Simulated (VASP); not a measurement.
# Electronic density of states of Pb₂Au

Pb₂Au, orthorhombic, space group Ibam (No. 72); a = 7.421 Å, b = 7.432 Å and c = 5.715 Å. Computed with PBEsol and spin–orbit coupling in VASP (6 × 6 × 6 k-points). The cell is a computed one from the Materials Project. Zero is the Fermi level.

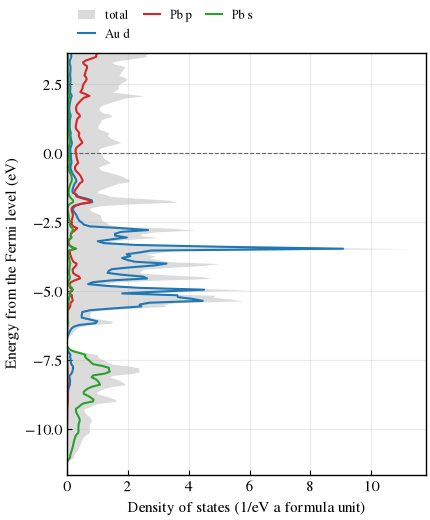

At the Fermi level there are 1.1 states per eV and formula unit. Free of electron–phonon enhancement, the electronic heat capacity that goes with it has γ = 2.6 mJ/(mol K²). From about −6.7 eV up to zero the filled states follow one another without a break and hold 15 electrons a formula unit; taken together they are mostly Au d (about 55 %). Of the uppermost eV alone Au d makes up only about 10 %. The next group, from −11.2 to −7.0 eV, holds 4 electrons: mostly Pb s (about 55 %). The run's other 20 electrons a formula unit lie deeper. Shares are parts of the total, and like the curves by orbital they count only what lies inside spheres round the atoms. Whether Pb₂Au takes this structure at room conditions isn't tested here.

Measured cost: 6.4 min on 4 MPI ranks of AMD EPYC 7R43 (Zen 3), shared host (VASP, SCF and DOS, PBEsol, spin-orbit, Pb2Au, 6 atoms, k-mesh 6×6×6, cutoff 400 eV).
